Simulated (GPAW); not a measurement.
# KCeS2: which magnetic order is lowest

Does KCeS2 prefer parallel or opposed moments, or none?

Method: PBE with U = 6 eV on Ce f; plane waves with GPAW's PAW setups, scalar-relativistic, in GPAW 26.7.0.

### Step 1. The structure

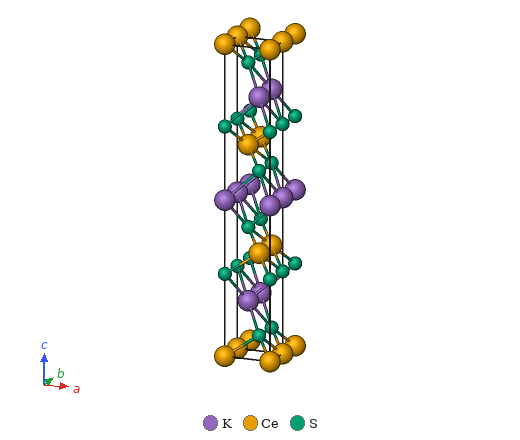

Start, viewed slightly off an axis; potassium purple, cerium orange, sulfur teal. 1×2×1 cells are drawn. This picture shows the conventional cell, with its axes. Bonds to atoms that aren't drawn are left out. Some periodic images of atoms are drawn too.

The cell comes from a database of computed structures and need not be the stable phase.

### Step 2. Order 1, typed as ferro +

Parallel moments need no larger cell; this start tests for a ferromagnetic state only. A Hubbard term is added for the open shell, at a value in common use.

File order1.py:

```python
import json
import numpy as np
from ase import Atoms
from ase.parallel import paropen, parprint
from gpaw import GPAW

atoms = Atoms(['K', 'Ce', 'S', 'S'],
    cell=[[2.11791868, 1.22278092, 7.32507657],
         [-2.11791868, 1.22278092, 7.32507657],
         [0.0, -2.44556184, 7.32507657]],
    scaled_positions=[[0.5, 0.5, 0.5],
         [0.0, 0.0, 0.0],
         [0.26388192, 0.26388192, 0.26388192],
         [0.73611808, 0.73611808, 0.73611808]],
    pbc=True,
    magmoms=[0.0, 1.0, 0.0, 0.0])
atoms.calc = GPAW(mode={'name': 'pw', 'ecut': 700},
    xc='PBE',
    kpts={'size': (6, 6, 6), 'gamma': True},
    occupations={'name': 'fermi-dirac', 'width': 0.02},
    convergence={'density': 1e-05, 'energy': 1e-05},
    maxiter=200,
    setups={'Ce': ':f,6.0'},
    symmetry={'tolerance': 1e-4},
    txt='order1.txt')
e = atoms.get_potential_energy(force_consistent=True)
res = {'free_energy': e, 'energy_sigma0': atoms.get_potential_energy(), 'fermi_energy': atoms.calc.get_fermi_level()}
res['moments'] = atoms.get_magnetic_moments().tolist()
res['total'] = atoms.get_magnetic_moment()
parprint('site moments (muB):', np.round(res['moments'], 3))
parprint(f"total moment: {res['total']:.3f} muB")
parprint(f'free energy: {e:.6f} eV')
atoms.calc.write('order1.gpw')
with paropen('results.json', 'w') as f:
    json.dump(res, f)
```

Command:

```bash
> OMP_NUM_THREADS=1 mpirun -n 4 gpaw python order1.py > order1.log
```

Numbers of over 12 decimals in the logs are rounded to 6 here.

The log of the run:

```text
UserWarning: The angles between your unit-cell vectors are 31.8, 31.8 and 31.8 degrees.  Results may be wrong!  Please Niggli-reduce your unit-cell so that the angles are closer to 90 degrees:

  from ase.build import niggli_reduce
  niggli_reduce(atoms)

UserWarning: The angles between your unit-cell vectors are 31.8, 31.8 and 31.8 degrees.  Results may be wrong!  Please Niggli-reduce your unit-cell so that the angles are closer to 90 degrees:

  from ase.build import niggli_reduce
  niggli_reduce(atoms)

UserWarning: The angles between your unit-cell vectors are 31.8, 31.8 and 31.8 degrees.  Results may be wrong!  Please Niggli-reduce your unit-cell so that the angles are closer to 90 degrees:

  from ase.build import niggli_reduce
  niggli_reduce(atoms)

UserWarning: The angles between your unit-cell vectors are 31.8, 31.8 and 31.8 degrees.  Results may be wrong!  Please Niggli-reduce your unit-cell so that the angles are closer to 90 degrees:

  from ase.build import niggli_reduce
  niggli_reduce(atoms)

site moments (muB): [-0.     0.95  -0.022 -0.022]
total moment: 1.000 muB
free energy: -20.446928 eV

--- order1.txt ---
Input parameters:
  mode=PW(ecut=700),
  convergence={'density': 1e-05, 'energy': 1e-05},
  kpts=MonkhorstPack(size=(6, 6, 6), gamma=True),
  maxiter=200,
  occupations=Occupations(name='fermi-dirac', width=0.02),
  setups={'Ce': ':f,6.0'},
  symmetry=Symmetry(tolerance=0.0001),
  xc=XC(name='PBE')

Diagonalizing LCAO Hamiltonian
Converting LCAO to pw mode

       S

       K

       S

       Ce

Atoms  # Å, Bohr magnetons
|   | symbol |         x |         y |         z |    initial magnetic moments |
|---|--------|-----------|-----------|-----------|-----------------------------|
| 0 |      K |  0.000000 |  0.000000 | 10.987615 | ( 0.0000,  0.0000,  0.0000) |
| 1 |     Ce |  0.000000 |  0.000000 |  0.000000 | ( 0.0000,  0.0000,  1.0000) |
| 2 |      S | -0.000000 | -0.000000 |  5.798866 | ( 0.0000,  0.0000,  0.0000) |
| 3 |      S |  0.000000 |  0.000000 | 16.176364 | ( 0.0000,  0.0000,  0.0000) |

Unit cell  # Å
| periodic |         x |         y |        z |  lengths |    angles |
|----------|-----------|-----------|----------|----------|-----------|
|      yes |  2.117919 |  1.222781 | 7.325077 | 7.722533 | 31.834863 |
|      yes | -2.117919 |  1.222781 | 7.325077 | 7.722533 | 31.834863 |
|      yes |  0.000000 | -2.445562 | 7.325077 | 7.722533 | 31.834863 |

Number of symmetries: 12

BZ-sampling:
  Number of BZ points: 216
  Number of IBZ points: 32

  Monkhorst-Pack size: [6, 6, 6]
  Monkhorst-Pack shift: [0.083333, 0.083333, 0.083333]

K-points  # in reciprocal-cell coordinates
|     |                                coordinates |     weight |
|-----|--------------------------------------------|------------|
|   0 | (  0.00000000,   0.00000000,   0.00000000) | 0.00462963 |
|   1 | (  0.16666667,   0.00000000,  -0.16666667) | 0.02777778 |
|   2 | (  0.16666667,   0.00000000,   0.00000000) | 0.02777778 |
|   3 | (  0.16666667,   0.16666667,  -0.16666667) | 0.02777778 |
|   4 | (  0.16666667,   0.16666667,   0.00000000) | 0.02777778 |
|   5 | (  0.16666667,   0.16666667,   0.16666667) | 0.00925926 |
|   6 | (  0.33333333,  -0.16666667,  -0.16666667) | 0.02777778 |
|   7 | (  0.33333333,   0.00000000,  -0.33333333) | 0.02777778 |
|   8 | (  0.33333333,   0.00000000,  -0.16666667) | 0.05555556 |
|   9 | (  0.33333333,   0.00000000,   0.00000000) | 0.02777778 |
| ... |                                            |            |
|  31 | (  0.50000000,   0.50000000,   0.50000000) | 0.00462963 |

Plane wave coefficients: 4818
Cutoff: 700.0 eV

Spin-components: 2 (collinear spins)
Bands:           25
Projectors:      23
Spin-degeneracy: 1
Datatype:        complex128

Parallelization:
  kpt:    4
  domain: 1
  band:   1

Density:
  Valence electrons: 33.0
  Components: 2
  Grid points: [48 48 48]
  Charge: 0.0  # |e|

Potential:
  Grid points: [48 48 48]

species:
  K:
    name:    Potassium
    Z:       19.0
    valence: 9
    core:    10
    charge:  0.0  # [|e|]
    compensation charges:
      type: gauss
      rc: 0.35  # [Å]
      lmax: 2
    cutoffs:
      filter: 1.91  # [Å]
      core: 1.27  # [Å]
    projectors
    | kind |    occ | energy [eV] | rcut [Å] |
    |------|--------|-------------|----------|
    |   3s |  2.000 |     -35.338 |    1.122 |
    |   4s |  1.000 |      -2.319 |    1.122 |
    |   3p |  6.000 |     -18.813 |    1.106 |
    |    p |        |       8.398 |    1.106 |
    |    d |        |       0.000 |    0.937 |

    Using partial waves for K as LCAO basis

  Ce:
    name:    Cerium
    Z:       58.0
    valence: 12
    core:    46
    charge:  0.0  # [|e|]
    Hubbard: {U: 6.0,  # eV
              l: 3,
              scale: True}
    compensation charges:
      type: gauss
      rc: 0.35  # [Å]
      lmax: 2
    cutoffs:
      filter: 1.17  # [Å]
      core: 2.14  # [Å]
    projectors
    | kind |    occ | energy [eV] | rcut [Å] |
    |------|--------|-------------|----------|
    |   5s |  2.000 |     -40.589 |    1.164 |
    |   6s |  2.000 |      -3.745 |    1.164 |
    |   5p |  6.000 |     -23.225 |    1.164 |
    |   6p |  0.000 |      -1.348 |    1.164 |
    |   5d |  1.000 |      -3.058 |    1.164 |
    |   4f |  1.000 |      -5.376 |    1.164 |
    |    d |        |      24.153 |    1.164 |
    |    f |        |      21.835 |    1.164 |

    Using partial waves for Ce as LCAO basis

  S:
    name:    Sulfur
    Z:       16.0
    valence: 6
    core:    10
    charge:  0.0  # [|e|]
    compensation charges:
      type: gauss
      rc: 0.24  # [Å]
      lmax: 2
    cutoffs:
      filter: 1.77  # [Å]
      core: 1.66  # [Å]
    projectors
    | kind |    occ | energy [eV] | rcut [Å] |
    |------|--------|-------------|----------|
    |   3s |  2.000 |     -17.254 |    0.974 |
    |   3p |  4.000 |      -7.008 |    0.979 |
    |    s |        |       9.957 |    0.974 |
    |    p |        |      20.203 |    0.979 |
    |    d |        |       0.000 |    0.900 |

    Using partial waves for S as LCAO basis

Reference energy: -279201.815678  # eV

eigensolver:
  PPCG
  Converge bands: occupied
  niter=2

density mixing:
  MSR1-Mixer
  Pratt-step length: 0.05
  Maximum mixing coefficient: 0.75
  Old densities: 10
  SVD Regularization: 0.005
  Good broyden scale: 1.0
  Trust region scale: 1.0
  Backstep threshold: 4.0
  History deletion threshold: 6.0
  Fourier metric: weight=20.0, sigma=0.015

occupation numbers:
  Fermi-Dirac:
    width: 0.0200  # eV

poisson solver:
  ecut: 5600.0  # eV

xc functional:
  name: PBE with 2 nearest neighbor stencil

convergence criteria:
- Maximum integral of absolute [dens]ity change: 1e-05 electrons / valence electron
- Maximum [total energy] change in last 3 cyles: 1e-05 eV / valence electron
- Maximum integral of absolute [eigenst]ate change: 4e-08 eV^2 / valence electron
maximum number of iterations: 200

SCF iterations
|iter     |      energy | eigst |  dens |  magmom |
|---------|-------------|-------|-------|---------|
|iter:   1|       0s |  -21.123199 | -0.32 |       |  +0.9970|
|iter:   2|       8s |  -20.655355 | -1.93 | -0.92 |  +0.9972|
|iter:   3|      16s |  -20.007637 | -1.43 | -0.97 |  +0.9982|
|iter:   4|      25s |  -20.283587 | -1.83 | -1.22 |  +0.9992|
|iter:   5|      33s |  -20.363482 | -2.15 | -1.53 |  +0.9998|
|iter:   6|      42s |  -20.382353 | -2.76 | -2.06 |  +1.0000|
|iter:   7|      50s |  -20.391520 | -3.27 | -2.53 |  +1.0000|
|iter:   8|      58s |  -20.396654 | -3.66 | -2.79 |  +1.0000|
|iter:   9|      67s |  -20.402593 | -3.43 | -2.96 |  +1.0000|
|iter:  10|      75s |  -20.411325 | -3.30 | -2.92 |  +1.0000|
|iter:  11|      83s |  -20.419811 | -3.29 | -2.94 |  +1.0000|
|iter:  12|      91s |  -20.428774 | -3.10 | -3.04 |  +1.0000|
|iter:  13|     100s |  -20.433701 | -3.45 | -3.06 |  +1.0000|
|iter:  14|     108s |  -20.434647 | -4.35 | -3.16 |  +1.0000|
|iter:  15|     116s |  -20.437696 | -3.22 | -3.23 |  +1.0000|
|iter:  16|     125s |  -20.438310 | -4.42 | -3.15 |  +1.0000|
|iter:  17|     133s |  -20.440555 | -3.34 | -3.52 |  +1.0000|
|iter:  18|     141s |  -20.441735 | -3.86 | -3.23 |  +1.0000|
|iter:  19|     149s |  -20.442167 | -3.52 | -4.02 |  +1.0000|
|iter:  20|     158s |  -20.442207 | -4.52 | -3.82 |  +1.0000|
|iter:  21|     166s |  -20.442209c| -5.69 | -4.00 |  +1.0000|
|iter:  22|     174s |  -20.442193c| -4.98 | -4.32 |  +1.0000|
|iter:  23|     183s |  -20.442207c| -5.48 | -4.21 |  +1.0000|
|iter:  24|     191s |  -20.442191c| -5.68 | -4.86 |  +1.0000|
|iter:  25|     199s |  -20.442200c| -6.23 | -4.80 |  +1.0000|
|iter:  26|     206s |  -20.442203c| -6.83 | -5.29c|  +1.0000|
|iter:  27|     212s |  -20.442204c| -7.37 | -5.65c|  +1.0000|
|iter:  28|     216s |  -20.442204c| -7.89c| -6.21c|  +1.0000|

Converged in 28 steps
Energy contributions relative to reference atoms: (reference = -279201.815678)

Energy contributions:
  Kinetic:          18.952802
  Coulomb:         -18.539607
  Zero:             -0.731489
  External:          0.000000
  Xc:              -20.119187
  Entropy:          -0.009449
  Spinorbit:         0.000000
  ----------------------------
  Free energy:     -20.446928
  Extrapolated:    -20.442204

dipole moment: (0.000000, 0.000000, -139.790664)  # |e|*Ang

Total magnetic moment: (0.000000, 0.000000, 1.000000)

Local magnetic moments
|        x |        y |         z |
|----------|----------|-----------|
| 0.000000 | 0.000000 | -0.000188 |  # K    0
| 0.000000 | 0.000000 |  0.949930 |  # Ce   1
| 0.000000 | 0.000000 | -0.022103 |  # S    2
| 0.000000 | 0.000000 | -0.022103 |  # S    3

Fermi level: 6.126
Eigenvalues  # (at kpt = [0.000, 0.000, 0.000])
| band index |      eig [eV] | occ [0-1] |      eig [eV] | occ [0-1] |
|------------|---------------|-----------|---------------|-----------|
|          0 |       -29.139 |     1.000 |       -28.658 |     1.000 |
|        ... |               |           |               |           |
|          8 |        -6.646 |     1.000 |        -6.663 |     1.000 |
|          9 |        -5.698 |     1.000 |        -5.703 |     1.000 |
|         10 |         1.761 |     1.000 |         1.772 |     1.000 |
|         11 |         2.605 |     1.000 |         2.633 |     1.000 |
|         12 |         2.605 |     1.000 |         2.633 |     1.000 |
|         13 |         3.904 |     1.000 |         3.899 |     1.000 |
|         14 |         3.908 |     1.000 |         4.110 |     1.000 |
|         15 |         3.908 |     1.000 |         4.110 |     1.000 |
|         16 |         6.571 |     0.000 |         7.832 |     0.000 |
|         17 |         6.571 |     0.000 |         7.832 |     0.000 |
|         18 |         7.637 |     0.000 |         8.158 |     0.000 |
|         19 |         7.637 |     0.000 |         8.220 |     0.000 |
|         20 |         8.119 |     0.000 |         9.062 |     0.000 |
|         21 |         8.190 |     0.000 |         9.550 |     0.000 |
|         22 |         8.754 |     0.000 |         9.550 |     0.000 |
|         23 |         9.004 |     0.000 |         9.734 |     0.000 |
|         24 |         9.005 |     0.000 |         9.769 |     0.000 |

No gap
No difference between direct/indirect transitions
```

The job ended after 3.9 min (4 MPI ranks of Arm Neoverse V2, shared host; peak memory 1.9 GiB).

The program warns that the cell vectors are strongly skewed. A reduced cell would be the safer input.

Spin moment in the augmentation sphere by atom:

| atom | spin moment in the augmentation sphere (μB) |
| --- | --- |
| K1 | 0.000 |
| Ce2 | 0.950 |
| S3 | -0.022 |
| S4 | -0.022 |

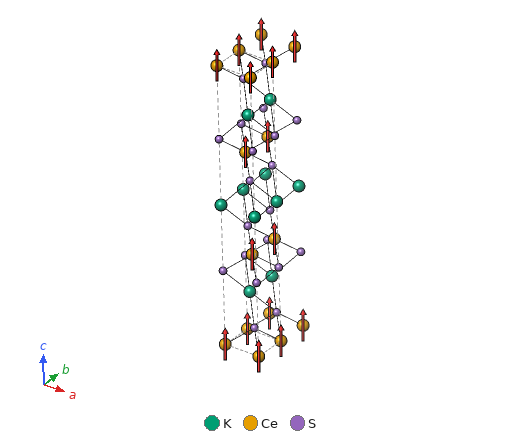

Spin moment in the augmentation sphere as arrows, the longest 0.950 μB. Up and down stand for the sign. Arrows give size and sign along the axis of quantisation, drawn up and down the page. Bonds to atoms that aren't drawn are left out. 1×2×1 conventional cells are drawn. Some periodic images of atoms are drawn too.

Numbers from this step:

```yaml
magnetization: 1 μB
final_state: ferromagnetic
```

After 28 cycles the largest moment stands at 0.950 μB.

[end of part 1 of 2]

[Logs and program files are shortened in this print: banners, set-up blocks, solver, clock and traceback lines can be left out without a mark of their own.]

[Logs are printed without paths, hosts, clocks, repeated set-up lines and the standing remarks that a program may print on its own settings, such as how far it seeks lower states.]

[Hosts, paths, dates, database ids (printed as entryN), source tags and the programs' standing remarks are cut or masked in the printed files.]

[Where a cell is said to come from a database of computed structures, the database is the Materials Project.]
